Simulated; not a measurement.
**B₂O (triplet): PBE, r2SCAN, B97M-V, PBE0, B3LYP over vertical spin and charge gaps and displaced geometries, cc-pVDZ**

Aim: run B₂O (triplet) with these functionals over vertical spin and charge gaps and displaced geometries, and hold them against the top wave-function level at the same points.

Method: cc-pVDZ, all electrons in the functionals; program: unnamed code, Gaussian basis.

To be run: PBE, r2SCAN, B97M-V, PBE0, B3LYP, at charge 0, triplet; charge 0, singlet; charge 0, quintet; charge 1, doublet; charge 1, quartet; displaced geometry v1; displaced geometry v2 (not every functional at every point).

26 further runs of the same task are left out: 9 for a known fault of the program, 1 for a mislabelled method, 7 that didn't finish, 9 set aside as unsound or not needed.

## 1. The geometry

The geometry is a PBE0/def2-TZVP stationary point (not a proven minimum).

3 atoms, charge 0, spin multiplicity 3.

Atoms are counted from 1 here; the program's logs count them from 0.

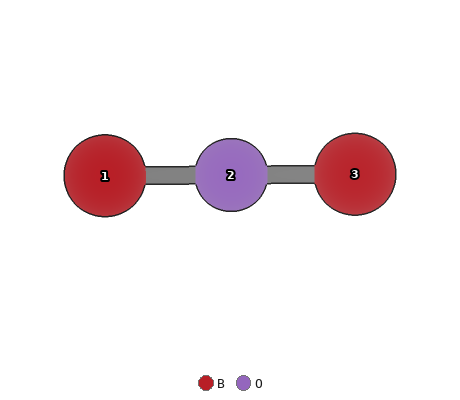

The geometry (boron red, oxygen purple); atoms are numbered from 1 in the order of the file.

As a file:

| atom | x (Å) | y (Å) | z (Å) |
| --- | --- | --- | --- |
| B1 | 0.0000 | 0.0000 | 1.3205 |
| O2 | 0.0000 | 0.0000 | -0.0086 |
| B3 | 0.0000 | 0.0000 | -1.3119 |

No dispersion term is added; B97M-V holds VV10 nonlocal correlation. B3LYP takes the VWN-RPA correlation.

The geometry shown and the zero of energy belong to the point charge 0, triplet. The yardstick, UCCSD(T), and other wave-function levels (R restricted, U unrestricted, valence and pair active spaces) come from earlier runs.

## 2. PBE, charge 0, triplet

in.yaml reads:

```yaml
crystal:
  periodic: [false, false, false]
  atoms:
    - {symbol: B, position_ang: [0.000000, 0.000000, 1.320500]}
    - {symbol: O, position_ang: [0.000000, 0.000000, -0.008600]}
    - {symbol: B, position_ang: [0.000000, 0.000000, -1.311900]}
basis:
  gaussian: {orbitals: cc-pVDZ}
magnetization: {spin_polarized: true, initial_magnetization: 2}
hamiltonian: {xc: {name: PBE}}
output: {orbitals: {seedname: orbitals}}
```

Command:

```
dft run in.yaml --threads 1 --pin off --events-out ev --progress --plain --max-ram 2393MiB
```

Output, cut to the lines that bear on the results:

```text
Functional definition: PBE
  name "PBE"
  cite "Perdew, Burke & Ernzerhof, Phys. Rev. Lett. 77, 3865 (1996) doi:10.1103/PhysRevLett.77.3865"
  parent pbe
[...]
443 factors; their error is unknown
[...]
mean field -3390.04977081 eV, -124.5820312189 hartree, gradient 8.5e-6 eV, S^2 2.008018; 7 other end points of the search recorded, 0 dependent functions left out
reference -3390.04979821 eV, -124.5820322257 hartree; 10, 8 occupied and 32, 34 virtual orbitals, 443 factors
Total energy: -3390.04979821 eV, -124.5820322257 hartree
```

It took 2.1 s on 1 thread of Intel Xeon 6975P-C, shared host.

From the report: ⟨S²⟩ of the determinant 2.008 (pure triplet: 2.00).

## 3. PBE, charge 0, singlet

in.yaml: that of step 2 with these lines changed.

```diff
@@ -8,3 +8,2 @@
   gaussian: {orbitals: cc-pVDZ}
-magnetization: {spin_polarized: true, initial_magnetization: 2}
 hamiltonian: {xc: {name: PBE}}
```

Launched as before.

Output, cut to the lines that bear on the results:

```text
Functional definition: PBE
  name "PBE"
  cite "Perdew, Burke & Ernzerhof, Phys. Rev. Lett. 77, 3865 (1996) doi:10.1103/PhysRevLett.77.3865"
  parent pbe
[...]
443 factors; their error is unknown
[...]
mean field -3392.31760457 eV, -124.6653725723 hartree, gradient 1.4e-5 eV, S^2 0.000000; 0 other end points of the search recorded, 0 dependent functions left out
reference -3392.31763140 eV, -124.6653735584 hartree; 9, 9 occupied and 33, 33 virtual orbitals, 443 factors
Total energy: -3392.31763140 eV, -124.6653735584 hartree
```

It took 0.3 s on 1 thread of Intel Xeon 6975P-C, shared host.

From charge 0, triplet: -218.8 kJ/mol.

## 4. PBE, charge 0, quintet

in.yaml: that of step 3 with these lines changed.

```diff
@@ -8,2 +8,3 @@
   gaussian: {orbitals: cc-pVDZ}
+magnetization: {spin_polarized: true, initial_magnetization: 4}
 hamiltonian: {xc: {name: PBE}}
```

The command is unchanged.

Output, cut to the lines that bear on the results:

```text
Functional definition: PBE
  name "PBE"
  cite "Perdew, Burke & Ernzerhof, Phys. Rev. Lett. 77, 3865 (1996) doi:10.1103/PhysRevLett.77.3865"
  parent pbe
[...]
443 factors; their error is unknown
[...]
mean field -3388.44537544 eV, -124.5230707768 hartree, gradient 1.3e-5 eV, S^2 6.023914; 0 other end points of the search recorded, 0 dependent functions left out
reference -3388.44540275 eV, -124.5230717801 hartree; 11, 7 occupied and 31, 35 virtual orbitals, 443 factors
Total energy: -3388.44540275 eV, -124.5230717801 hartree
```

Wall time 0.42 s (1 thread of Intel Xeon 6975P-C, shared host).

From the report: ⟨S²⟩ of the determinant 6.024 (pure quintet: 6.00).

From charge 0, triplet: +154.8 kJ/mol.

## 5. PBE, charge 1, doublet

in.yaml: that of step 4 with these lines changed.

```diff
@@ -8,3 +8,4 @@
   gaussian: {orbitals: cc-pVDZ}
-magnetization: {spin_polarized: true, initial_magnetization: 4}
+total_charge: 1
+magnetization: {spin_polarized: true, initial_magnetization: 1}
 hamiltonian: {xc: {name: PBE}}
```

Same command.

Output, cut to the lines that bear on the results:

```text
Functional definition: PBE
  name "PBE"
  cite "Perdew, Burke & Ernzerhof, Phys. Rev. Lett. 77, 3865 (1996) doi:10.1103/PhysRevLett.77.3865"
  parent pbe
[...]
443 factors; their error is unknown
[...]
mean field -3382.62207856 eV, -124.3090685637 hartree, gradient 1.3e-5 eV, S^2 0.754201; 3 other end points of the search recorded, 0 dependent functions left out
reference -3382.62210702 eV, -124.3090696095 hartree; 9, 8 occupied and 33, 34 virtual orbitals, 443 factors
Total energy: -3382.62210702 eV, -124.3090696095 hartree
```

It took 0.87 s on 1 thread of Intel Xeon 6975P-C, shared host.

From the report: ⟨S²⟩ of the determinant 0.754 (pure doublet: 0.75).

From charge 0, triplet: +716.7 kJ/mol.

## 6. PBE, charge 1, quartet

in.yaml: that of step 5 with these lines changed.

```diff
@@ -9,3 +9,3 @@
 total_charge: 1
-magnetization: {spin_polarized: true, initial_magnetization: 1}
+magnetization: {spin_polarized: true, initial_magnetization: 3}
 hamiltonian: {xc: {name: PBE}}
```

The command is unchanged.

Output, cut to the lines that bear on the results:

```text
Functional definition: PBE
  name "PBE"
  cite "Perdew, Burke & Ernzerhof, Phys. Rev. Lett. 77, 3865 (1996) doi:10.1103/PhysRevLett.77.3865"
  parent pbe
[...]
443 factors; their error is unknown
[...]
mean field -3380.93426311 eV, -124.2470424896 hartree, gradient 6.2e-5 eV, S^2 3.764912; 1 other end points of the search recorded, 0 dependent functions left out
reference -3380.93430003 eV, -124.2470438467 hartree; 10, 7 occupied and 32, 35 virtual orbitals, 443 factors
Total energy: -3380.93430003 eV, -124.2470438467 hartree
```

Wall time 0.54 s (1 thread of Intel Xeon 6975P-C, shared host).

From the report: ⟨S²⟩ of the determinant 3.765 (pure quartet: 3.75).

From charge 0, triplet: +879.5 kJ/mol.

## 7. PBE, displaced geometry v1

in.yaml reads:

```yaml
crystal:
  periodic: [false, false, false]
  atoms:
    - {symbol: B, position_ang: [-0.015433, -0.009008, 1.342140]}
    - {symbol: O, position_ang: [-0.016266, -0.025151, 0.001887]}
    - {symbol: B, position_ang: [0.031698, 0.034159, -1.344027]}
basis:
  gaussian: {orbitals: cc-pVDZ}
magnetization: {spin_polarized: true, initial_magnetization: 2}
hamiltonian: {xc: {name: PBE}}
output: {orbitals: {seedname: orbitals}}
```

Same command.

Output, cut to the lines that bear on the results:

```text
Functional definition: PBE
  name "PBE"
  cite "Perdew, Burke & Ernzerhof, Phys. Rev. Lett. 77, 3865 (1996) doi:10.1103/PhysRevLett.77.3865"
  parent pbe
[...]
443 factors; their error is unknown
[...]
mean field -3390.07061617 eV, -124.5827972720 hartree, gradient 1.8e-6 eV, S^2 2.008573; 8 other end points of the search recorded, 0 dependent functions left out
reference -3390.07064385 eV, -124.5827982892 hartree; 10, 8 occupied and 32, 34 virtual orbitals, 443 factors
Total energy: -3390.07064385 eV, -124.5827982892 hartree
```

Wall time 3.6 s (1 thread of Intel Xeon 6975P-C, shared host).

From the report: ⟨S²⟩ of the determinant 2.009 (pure triplet: 2.00).

From charge 0, triplet: -2.0 kJ/mol.

## 8. PBE, displaced geometry v2

in.yaml reads:

```yaml
crystal:
  periodic: [false, false, false]
  atoms:
    - {symbol: B, position_ang: [0.084376, 0.005225, 1.315498]}
    - {symbol: O, position_ang: [-0.080498, 0.013599, -0.002009]}
    - {symbol: B, position_ang: [-0.003878, -0.018825, -1.313489]}
basis:
  gaussian: {orbitals: cc-pVDZ}
magnetization: {spin_polarized: true, initial_magnetization: 2}
hamiltonian: {xc: {name: PBE}}
output: {orbitals: {seedname: orbitals}}
```

Same command.

Output, cut to the lines that bear on the results:

```text
Functional definition: PBE
  name "PBE"
  cite "Perdew, Burke & Ernzerhof, Phys. Rev. Lett. 77, 3865 (1996) doi:10.1103/PhysRevLett.77.3865"
  parent pbe
[...]
443 factors; their error is unknown
[...]
mean field -3390.05196152 eV, -124.5821117261 hartree, gradient 5.5e-6 eV, S^2 2.008262; 8 other end points of the search recorded, 0 dependent functions left out
reference -3390.05198969 eV, -124.5821127612 hartree; 10, 8 occupied and 32, 34 virtual orbitals, 443 factors
Total energy: -3390.05198969 eV, -124.5821127612 hartree
```

Wall time 2.8 s (1 thread of Intel Xeon 6975P-C, shared host).

From the report: ⟨S²⟩ of the determinant 2.008 (pure triplet: 2.00).

From charge 0, triplet: -0.2 kJ/mol.

## 9. r2SCAN, charge 0, triplet

in.yaml reads:

```yaml
crystal:
  periodic: [false, false, false]
  atoms:
    - {symbol: B, position_ang: [0.000000, 0.000000, 1.320500]}
    - {symbol: O, position_ang: [0.000000, 0.000000, -0.008600]}
    - {symbol: B, position_ang: [0.000000, 0.000000, -1.311900]}
basis:
  gaussian: {orbitals: cc-pVDZ}
magnetization: {spin_polarized: true, initial_magnetization: 2}
hamiltonian: {xc: {name: r2SCAN}}
```

The command is unchanged.

Output, cut to the lines that bear on the results:

```text
Functional definition: r2SCAN
  name "r2SCAN"
  cite "Furness, Kaplan, Ning, Perdew & Sun, J. Phys. Chem. Lett. 11, 8208 (2020) doi:10.1021/acs.jpclett.0c02405"
  cite "Furness, Kaplan, Ning, Perdew & Sun, J. Phys. Chem. Lett. 11, 9248 (2020) doi:10.1021/acs.jpclett.0c03077"
  parent r2scan
[...]
443 factors; their error is unknown
[...]
mean field -3392.49365115 eV, -124.6718421651 hartree, gradient 1.8e-5 eV, S^2 2.008753; 7 other end points of the search recorded, 0 dependent functions left out
reference -3392.49366091 eV, -124.6718425236 hartree; 10, 8 occupied and 32, 34 virtual orbitals, 443 factors
Total energy: -3392.49366091 eV, -124.6718425236 hartree
```

Run time: 3.8 s. Hardware: 1 thread of Intel Xeon 6975P-C, shared host.

From the report: ⟨S²⟩ of the determinant 2.009 (pure triplet: 2.00).

## 10. r2SCAN, charge 0, singlet

in.yaml: that of step 9 with these lines changed.

```diff
@@ -8,3 +8,3 @@
   gaussian: {orbitals: cc-pVDZ}
-magnetization: {spin_polarized: true, initial_magnetization: 2}
 hamiltonian: {xc: {name: r2SCAN}}
+output: {forces: true}
```

The command is unchanged.

Output, cut to the lines that bear on the results:

```text
Functional definition: r2SCAN
  name "r2SCAN"
  cite "Furness, Kaplan, Ning, Perdew & Sun, J. Phys. Chem. Lett. 11, 8208 (2020) doi:10.1021/acs.jpclett.0c02405"
  cite "Furness, Kaplan, Ning, Perdew & Sun, J. Phys. Chem. Lett. 11, 9248 (2020) doi:10.1021/acs.jpclett.0c03077"
  parent r2scan
[...]
443 factors; their error is unknown
[...]
reference -3394.71244629 eV, -124.7533813825 hartree; 9, 9 occupied and 33, 33 virtual orbitals, 443 factors
Total energy: -3394.71244629 eV, -124.7533813825 hartree
Atom 0 at     0.000000     0.000000     1.320500 Å, force     0.000000     0.000000     0.500808 eV/Å
Atom 1 at     0.000000     0.000000    -0.008600 Å, force     0.000000     0.000000     1.050977 eV/Å
Atom 2 at     0.000000     0.000000    -1.311900 Å, force    -0.000000    -0.000000    -1.551784 eV/Å
Dipole moment:    -0.000000     0.000000     0.039295 e Å
```

Wall time 0.57 s (1 thread of Intel Xeon 6975P-C, shared host).

From charge 0, triplet: -214.1 kJ/mol.

## 11. r2SCAN, charge 0, quintet

in.yaml: that of step 10 with these lines changed.

```diff
@@ -8,2 +8,3 @@
   gaussian: {orbitals: cc-pVDZ}
+magnetization: {spin_polarized: true, initial_magnetization: 4}
 hamiltonian: {xc: {name: r2SCAN}}
```

The command is unchanged.

Output:

```text
Functional definition: r2SCAN
  name "r2SCAN"
  cite "Furness, Kaplan, Ning, Perdew & Sun, J. Phys. Chem. Lett. 11, 8208 (2020) doi:10.1021/acs.jpclett.0c02405"
  cite "Furness, Kaplan, Ning, Perdew & Sun, J. Phys. Chem. Lett. 11, 9248 (2020) doi:10.1021/acs.jpclett.0c03077"
  parent r2scan
  parameter k0 = 0.174
  parameter k1 = 0.065
  parameter a1 = 4.9479
  exchange = r2scan_x(k0 = k0, k1 = k1, a1 = a1)
  correlation = r2scan_c
443 factors; their error is unknown
mean field evaluation 1: about -3388.0387 eV, gradient 2.8e1 eV
mean field evaluation 2: about -3375.3818 eV, gradient 6.4e1 eV
mean field evaluation 4: about -3391.2132 eV, gradient 1.7e0 eV
mean field evaluation 8: about -3391.2117 eV, gradient 5.6e-2 eV
mean field -3391.21175871 eV, -124.6247334866 hartree, gradient 5.0e-5 eV, S^2 6.042411; 0 other end points of the search recorded, 0 dependent functions left out
the calculation of the forces begins
reference -3391.21176964 eV, -124.6247338885 hartree; 11, 7 occupied and 31, 35 virtual orbitals, 443 factors
Total energy: -3391.21176964 eV, -124.6247338885 hartree
Atom 0 at     0.000000     0.000000     1.320500 Å, force    -0.000000    -0.000000    -0.659602 eV/Å
Atom 1 at     0.000000     0.000000    -0.008600 Å, force     0.000000     0.000000     0.781461 eV/Å
Atom 2 at     0.000000     0.000000    -1.311900 Å, force    -0.000000    -0.000000    -0.121859 eV/Å
Dipole moment:    -0.000000     0.000000    -0.035433 e Å
```

Wall time 0.96 s (1 thread of Intel Xeon 6975P-C, shared host).

From the report: ⟨S²⟩ of the determinant 6.042 (pure quintet: 6.00).

From charge 0, triplet: +123.7 kJ/mol.

## 12. r2SCAN, charge 1, doublet

in.yaml: that of step 11 with these lines changed.

```diff
@@ -8,3 +8,4 @@
   gaussian: {orbitals: cc-pVDZ}
-magnetization: {spin_polarized: true, initial_magnetization: 4}
+total_charge: 1
+magnetization: {spin_polarized: true, initial_magnetization: 1}
 hamiltonian: {xc: {name: r2SCAN}}
```

Launched as before.

Output:

```text
Functional definition: r2SCAN
  name "r2SCAN"
  cite "Furness, Kaplan, Ning, Perdew & Sun, J. Phys. Chem. Lett. 11, 8208 (2020) doi:10.1021/acs.jpclett.0c02405"
  cite "Furness, Kaplan, Ning, Perdew & Sun, J. Phys. Chem. Lett. 11, 9248 (2020) doi:10.1021/acs.jpclett.0c03077"
  parent r2scan
  parameter k0 = 0.174
  parameter k1 = 0.065
  parameter a1 = 4.9479
  exchange = r2scan_x(k0 = k0, k1 = k1, a1 = a1)
  correlation = r2scan_c
443 factors; their error is unknown
mean field evaluation 1: about -3370.1363 eV, gradient 6.5e1 eV
mean field evaluation 2: about -3297.5836 eV, gradient 1.2e2 eV
mean field evaluation 4: about -3380.8965 eV, gradient 2.1e1 eV
mean field evaluation 8: about -3384.9547 eV, gradient 7.8e-1 eV
mean field evaluation 16: about -3384.9297 eV, gradient 1.3e-3 eV
mean field evaluation 32: about -3384.2078 eV, gradient 2.7e-6 eV
mean field -3384.92974974 eV, -124.3938739152 hartree, gradient 6.4e-6 eV, S^2 0.758692; 3 other end points of the search recorded, 0 dependent functions left out
the calculation of the forces begins
reference -3384.92975924 eV, -124.3938742642 hartree; 9, 8 occupied and 33, 34 virtual orbitals, 443 factors
Total energy: -3384.92975924 eV, -124.3938742642 hartree
Atom 0 at     0.000000     0.000000     1.320500 Å, force    -0.000000    -0.000000     0.580295 eV/Å
Atom 1 at     0.000000     0.000000    -0.008600 Å, force     0.000000     0.000000     0.415550 eV/Å
Atom 2 at     0.000000     0.000000    -1.311900 Å, force     0.000000     0.000000    -0.995846 eV/Å
Dipole moment:    -0.000000     0.000000    -0.061139 e Å
```

Wall time 3.7 s (1 thread of Intel Xeon 6975P-C, shared host).

From the report: ⟨S²⟩ of the determinant 0.759 (pure doublet: 0.75).

From charge 0, triplet: +729.8 kJ/mol.

## 13. r2SCAN, charge 1, quartet

in.yaml: that of step 12 with these lines changed.

```diff
@@ -9,4 +9,3 @@
 total_charge: 1
-magnetization: {spin_polarized: true, initial_magnetization: 1}
+magnetization: {spin_polarized: true, initial_magnetization: 3}
 hamiltonian: {xc: {name: r2SCAN}}
-output: {forces: true}
```

Launched as before.

Output, cut to the lines that bear on the results:

```text
Functional definition: r2SCAN
  name "r2SCAN"
  cite "Furness, Kaplan, Ning, Perdew & Sun, J. Phys. Chem. Lett. 11, 8208 (2020) doi:10.1021/acs.jpclett.0c02405"
  cite "Furness, Kaplan, Ning, Perdew & Sun, J. Phys. Chem. Lett. 11, 9248 (2020) doi:10.1021/acs.jpclett.0c03077"
  parent r2scan
[...]
443 factors; their error is unknown
[...]
mean field -3383.69652032 eV, -124.3485535700 hartree, gradient 3.0e-5 eV, S^2 3.775637; 1 other end points of the search recorded, 0 dependent functions left out
reference -3383.69653235 eV, -124.3485540120 hartree; 10, 7 occupied and 32, 35 virtual orbitals, 443 factors
Total energy: -3383.69653235 eV, -124.3485540120 hartree
```

It took 1.1 s on 1 thread of Intel Xeon 6975P-C, shared host.

From the report: ⟨S²⟩ of the determinant 3.776 (pure quartet: 3.75).

From charge 0, triplet: +848.8 kJ/mol.

## 14. r2SCAN, displaced geometry v1

in.yaml reads:

```yaml
crystal:
  periodic: [false, false, false]
  atoms:
    - {symbol: B, position_ang: [-0.015433, -0.009008, 1.342140]}
    - {symbol: O, position_ang: [-0.016266, -0.025151, 0.001887]}
    - {symbol: B, position_ang: [0.031698, 0.034159, -1.344027]}
basis:
  gaussian: {orbitals: cc-pVDZ}
magnetization: {spin_polarized: true, initial_magnetization: 2}
hamiltonian: {xc: {name: r2SCAN}}
output: {forces: true}
```

Launched as before.

Output:

```text
Functional definition: r2SCAN
  name "r2SCAN"
  cite "Furness, Kaplan, Ning, Perdew & Sun, J. Phys. Chem. Lett. 11, 8208 (2020) doi:10.1021/acs.jpclett.0c02405"
  cite "Furness, Kaplan, Ning, Perdew & Sun, J. Phys. Chem. Lett. 11, 9248 (2020) doi:10.1021/acs.jpclett.0c03077"
  parent r2scan
  parameter k0 = 0.174
  parameter k1 = 0.065
  parameter a1 = 4.9479
  exchange = r2scan_x(k0 = k0, k1 = k1, a1 = a1)
  correlation = r2scan_c
443 factors; their error is unknown
mean field evaluation 1: about -3389.7566 eV, gradient 2.8e1 eV
mean field evaluation 2: about -3377.0149 eV, gradient 6.3e1 eV
mean field evaluation 4: about -3391.0553 eV, gradient 1.2e1 eV
mean field evaluation 8: about -3392.4236 eV, gradient 1.4e-1 eV
mean field evaluation 16: about -3392.5023 eV, gradient 5.5e-5 eV
mean field evaluation 32: about -3387.8291 eV, gradient 1.9e1 eV
mean field evaluation 64: about -3392.5006 eV, gradient 3.2e-4 eV
mean field evaluation 96: about -3392.4998 eV, gradient 1.4e-2 eV
mean field evaluation 128: about -3391.5920 eV, gradient 3.5e0 eV
mean field -3392.50229441 eV, -124.6721597991 hartree, gradient 2.4e-9 eV, S^2 2.009526; 13 other end points of the search recorded, 0 dependent functions left out
the calculation of the forces begins
reference -3392.50230425 eV, -124.6721601604 hartree; 10, 8 occupied and 32, 34 virtual orbitals, 443 factors
Total energy: -3392.50230425 eV, -124.6721601604 hartree
Atom 0 at    -0.015433    -0.009008     1.342140 Å, force    -0.007465    -0.017939    -0.576264 eV/Å
Atom 1 at    -0.016266    -0.025151     0.001887 Å, force     0.025957     0.043006     0.255955 eV/Å
Atom 2 at     0.031698     0.034159    -1.344027 Å, force    -0.018492    -0.025067     0.320309 eV/Å
Dipole moment:     0.007009     0.004880    -0.538394 e Å
```

Wall time 13 s (1 thread of Intel Xeon 6975P-C, shared host).

From the report: ⟨S²⟩ of the determinant 2.010 (pure triplet: 2.00).

From charge 0, triplet: -0.8 kJ/mol.

## 15. r2SCAN, displaced geometry v2

in.yaml reads:

```yaml
crystal:
  periodic: [false, false, false]
  atoms:
    - {symbol: B, position_ang: [0.084376, 0.005225, 1.315498]}
    - {symbol: O, position_ang: [-0.080498, 0.013599, -0.002009]}
    - {symbol: B, position_ang: [-0.003878, -0.018825, -1.313489]}
basis:
  gaussian: {orbitals: cc-pVDZ}
magnetization: {spin_polarized: true, initial_magnetization: 2}
hamiltonian: {xc: {name: r2SCAN}}
output: {forces: true}
```

Launched as before.

Output:

```text
Functional definition: r2SCAN
  name "r2SCAN"
  cite "Furness, Kaplan, Ning, Perdew & Sun, J. Phys. Chem. Lett. 11, 8208 (2020) doi:10.1021/acs.jpclett.0c02405"
  cite "Furness, Kaplan, Ning, Perdew & Sun, J. Phys. Chem. Lett. 11, 9248 (2020) doi:10.1021/acs.jpclett.0c03077"
  parent r2scan
  parameter k0 = 0.174
  parameter k1 = 0.065
  parameter a1 = 4.9479
  exchange = r2scan_x(k0 = k0, k1 = k1, a1 = a1)
  correlation = r2scan_c
443 factors; their error is unknown
mean field evaluation 1: about -3389.7217 eV, gradient 2.8e1 eV
mean field evaluation 2: about -3378.0983 eV, gradient 6.2e1 eV
mean field evaluation 4: about -3390.1635 eV, gradient 1.5e1 eV
mean field evaluation 8: about -3392.4176 eV, gradient 4.3e-1 eV
mean field evaluation 16: about -3392.4950 eV, gradient 4.9e-5 eV
mean field evaluation 32: about -3391.0910 eV, gradient 1.2e1 eV
mean field evaluation 64: about -3392.4827 eV, gradient 2.4e-1 eV
mean field evaluation 96: about -3392.4941 eV, gradient 3.5e-2 eV
mean field -3392.49502615 eV, -124.6718926953 hartree, gradient 4.4e-6 eV, S^2 2.010392; 13 other end points of the search recorded, 0 dependent functions left out
the calculation of the forces begins
reference -3392.49503594 eV, -124.6718930552 hartree; 10, 8 occupied and 32, 34 virtual orbitals, 443 factors
Total energy: -3392.49503594 eV, -124.6718930552 hartree
Atom 0 at     0.084376     0.005225     1.315498 Å, force     0.033632     0.004217     0.668225 eV/Å
Atom 1 at    -0.080498     0.013599    -0.002009 Å, force    -0.015991     0.001067    -0.110581 eV/Å
Atom 2 at    -0.003878    -0.018825    -1.313489 Å, force    -0.017641    -0.005284    -0.557644 eV/Å
Dipole moment:     0.001672     0.007821     0.546414 e Å
```

Run time: 8 s. Hardware: 1 thread of Intel Xeon 6975P-C, shared host.

From the report: ⟨S²⟩ of the determinant 2.010 (pure triplet: 2.00).

From charge 0, triplet: -0.1 kJ/mol.

[end of part 1 of 3]
